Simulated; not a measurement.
## Energy of SrGaSnH along a strain of the cell

System: SrGaSnH (P3m1, 4 atoms in the cell).
Method: DFT r2SCAN, scalar-relativistic, plane waves, PAW, no spin polarisation.

The 5 runs differ only in the geometry, by a strain of the cell at fixed fractional positions. Against run 3, the strain is εxx = η and εyy = η. The structure derives from an entry of the Crystallography Open Database.

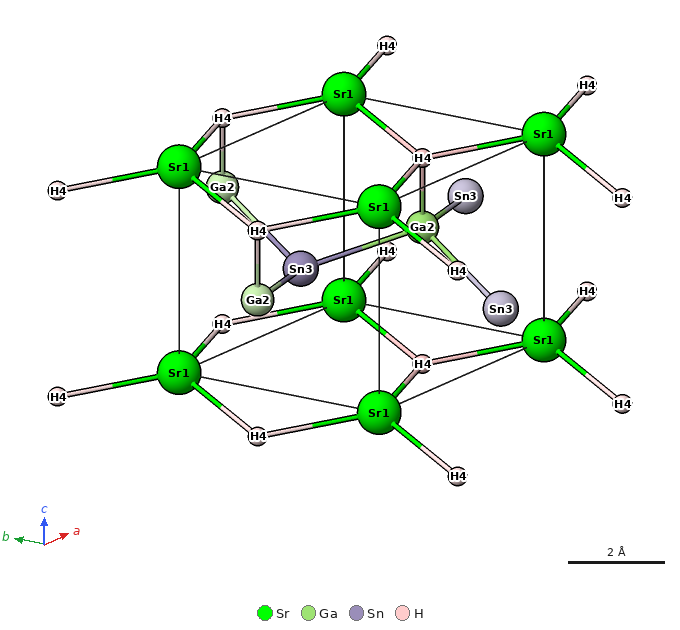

Figure 1. The structure of run 3 (ball-and-stick view of the cell of the calculation, seen at an oblique angle; neighbours outside the cell are drawn fainter; atoms are numbered from 1 in the order of the input). An atom can appear more than once, as a periodic image.

### Input of run 3
```yaml
crystal:
  lattice:
    - [4.4829020427, 0.0, 0.0]
    - [-2.2414510213, 3.8823070516, 0.0]
    - [0.0, 0.0, 5.113332]
  atoms:
    - { symbol: Sr, position: [0.0, 0.0, 0.0] }
    - { symbol: Ga, position: [0.6666666667, 0.3333333333, 0.6006] }
    - { symbol: Sn, position: [0.3333333333, 0.6666666667, 0.4521] }
    - { symbol: H, position: [0.6666666667, 0.3333333333, 0.9366] }
basis:
  ecutwfc: 500
kpoints:
  mp_grid: { grid: [6, 6, 6] }
hamiltonian:
  xc: r2scan
scf:
  occupations: { method: gaussian, width: 0.05 }
output:
  forces: true
  stress: true
  eigenvalues: true
```

Command:
```bash
dft run input.yaml --threads 1 --pin off --max-ram 2560MiB --backend cpu --events-out ev --progress --plain --runs-dir out
```

Run 2 differs from it as follows:
```diff
-    - [4.4829020427, 0.0, 0.0]
-    - [-2.2414510213, 3.8823070516, 0.0]
+    - [4.415658512, 0.0, 0.0]
+    - [-2.207829256, 3.8240724459, 0.0]
```

### Results, with one run withheld

| run | strain parameter η (%) | free energy per atom, from the lowest run given (meV) | pressure (GPa) | gap on the mesh (eV) |
| --- | --- | --- | --- | --- |
| 1 | −3.0000 | 10.91 | 3.04 | 0.60 |
| 2 | −1.5000 | ? | ? | ? |
| 3 | 0.0000 | 0.00 | −0.64 | 0.77 |
| 4 | 1.5000 | 8.04 | −2.06 | 0.58 |
| 5 | 3.0000 | 23.53 | −3.25 | 0.37 |

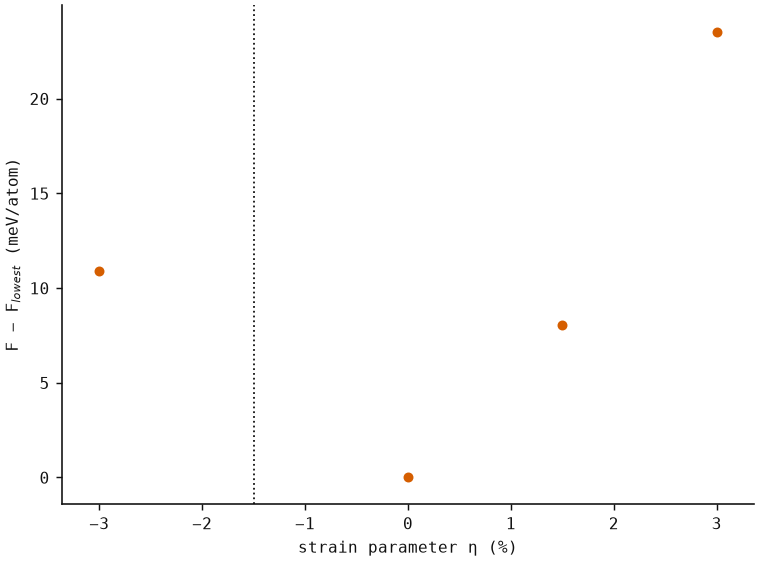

Figure 2. Free energy per atom of the runs given; the dotted line marks run 2.

What should run 2 give?

A quadratic polynomial in the coordinate, fitted to the 4 runs given, misses them by at most 0.34 meV per atom. With x = η − 0.3750, it reads F = 1.3182 + 3.5489 x + 1.8899 x² (meV per atom). At run 2 it gives 1.31 meV per atom, and the run itself gives 0.54. The fit has its minimum at η = −0.5639 %. The fit misses that run by 0.77 meV per atom. The gap on the mesh lies between 0.37 eV (run 5) and 0.77 eV (run 3); run 2 has 0.74 eV. These are gaps of this functional on this mesh, which can miss the band edges; they aren't the measured gap.

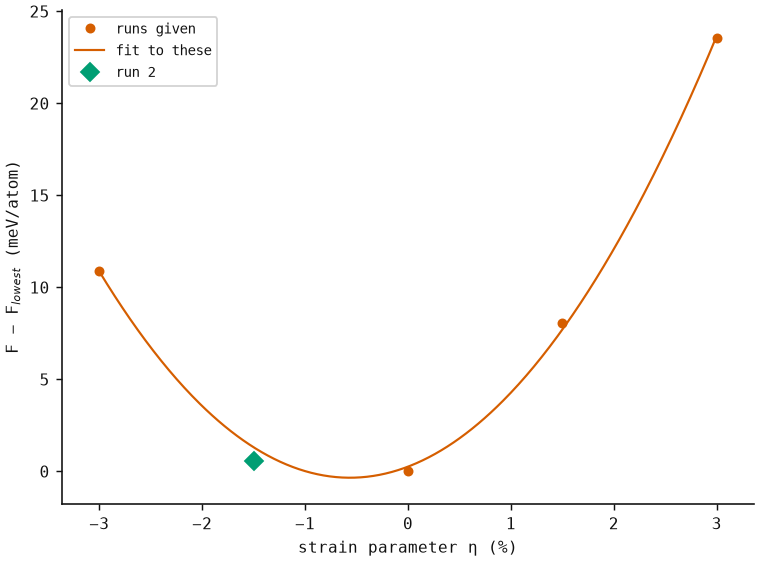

Figure 3. The fit and the withheld run.

### Output, shortened to warnings, some set-up lines, iterations and results (run 2)
```
Basis set: ecut = 500 eV, 2203 PW (Γ), exchange–correlation on 144×144×160 points (64 copies of the dense FFT grid, shifted against one another)
Symmetry: 6 space group operations
k-points: 34 of 216 (time reversal used)
Initial density: superposition of atomic densities (neutral atoms: chi_scale 0, normalization atom), corrected by the library's trained network
[...]
SCF iter   1: F=—  HF=-13402.130463 eV  |F-HF|=—  |Δ(HF+E_count)|=         —  Δρ=6.23e-3  dr2=3.40e-2  dr2_τ=1.16e-2  ethr=1.77e-3  ⟨swp⟩=7.7  Hψ=4434  notcnv=0
SCF iter   2: F=—  HF=-13402.182633 eV  |F-HF|=—  |Δ(HF+E_count)|=   5.22e-2  Δρ=2.43e-3  dr2=6.78e-3  dr2_τ=2.51e-4  ethr=8.94e-5  ⟨swp⟩=3.0  Hψ=1796  notcnv=0
SCF iter   3: F=—  HF=-13402.182044 eV  |F-HF|=—  |Δ(HF+E_count)|=   5.88e-4  Δρ=1.63e-3  dr2=2.33e-3  dr2_τ=8.65e-5  ethr=1.78e-5  ⟨swp⟩=2.0  Hψ=1118  notcnv=0
SCF iter   4: F=—  HF=-13402.182170 eV  |F-HF|=—  |Δ(HF+E_count)|=   1.26e-4  Δρ=3.07e-4  dr2=5.88e-5  dr2_τ=3.57e-6  ethr=6.13e-6  ⟨swp⟩=2.1  Hψ=1256  notcnv=0
SCF iter   5: F=—  HF=-13402.182189 eV  |F-HF|=—  |Δ(HF+E_count)|=   1.85e-5  Δρ=9.86e-5  dr2=9.07e-6  dr2_τ=5.29e-7  ethr=1.55e-7  ⟨swp⟩=2.0  Hψ=1426  notcnv=0
SCF iter   6: F=—  HF=-13402.182193 eV  |F-HF|=—  |Δ(HF+E_count)|=   4.46e-6  Δρ=2.26e-5  dr2=5.56e-7  dr2_τ=1.26e-8  ethr=2.39e-8  ⟨swp⟩=2.0  Hψ=1396  notcnv=0
SCF iter   7: F=-13402.182193 eV  HF=-13402.182193 eV  |F-HF|=1.38e-8  |Δ(HF+E_count)|=   3.39e-7  Δρ=4.64e-6  dr2=2.26e-8  dr2_τ=9.24e-10  ethr=2.63e-10  ⟨swp⟩=8.0  Hψ=4286  …
SCF 1 converged in 7 iterations: F = -13402.182193 eV  dr2 = 2.26e-8
SCF converged after 7 iterations
Free energy (F): -13402.182193 eV
Harris-Foulkes:  -13402.182193 eV  (|F-HF|=1.38e-8)
Internal energy: -13402.182193 eV  (E = F + TS)
E sigma→0 (E₀):  -13402.182193 eV
Fermi energy:    9.212275 eV
--- Per-component energies (eV) ---
  E_band       = -265.183245
  E_kinetic    = 563.057933
  E_local      = -3860.823300  (includes V_loc(G=0)·N_el)
  E_nonlocal   = 594.974432
  E_hartree    = 1802.351937
  E_xc         = -610.437965
  E_vxc        = -355.569960  (∫ρ·V_xc dr)
  E_paw        = -8879.490553  (= ΣΔE_a)
  E_vpaw       = -831.358427  (= ΣTr[D̂ρ^β])
  E_aug_tail   = -0.000445  (compensation charges beyond the density's cutoff)
  E_vtau       = 19.828438  (kinetic-family band-sum trace: ∫τ·v_τ [+ j·A + Jᵃ·Aᵃ] dr)
  E_ewald      = -3011.750445
  E_core_change = -0.063787  (= ΣΔE_core)
  E_smearing   = -0.000000  (= −TS)
  E_closure    = 0.000000  (closes the sum)
  Σ components = -13402.182193   (vs F -13402.182193, Δ=0.00e0)
--- Forces (eV/Å), atoms counted from 1 ---
  atom   1  Sr     0.00000000     0.00000000     0.02096084
  atom   2  Ga     0.00000000     0.00000000    -0.01773235
  atom   3  Sn     0.00000000    -0.00000000     0.05998381
  atom   4  H     -0.00000000    -0.00000000    -0.06323410
  max |Σ_I F_I| component: 2.18e-5 eV/Å
--- Stress (GPa, compression-positive) ---
        1.275800      -0.000000      -0.000000
       -0.000000       1.275800       0.000000
       -0.000000       0.000000       0.608831
  P = ⅓ Tr σ = 1.0535 GPa (10.535 kbar)
```

Cost: 5 timed runs behind this (r2SCAN single point; inputs of 4 atoms) took 20 to 21 s of wall time each (median 21 s), on one thread of Arm Neoverse V1. The hosts were shared, so the times are rough. The program was a development build.
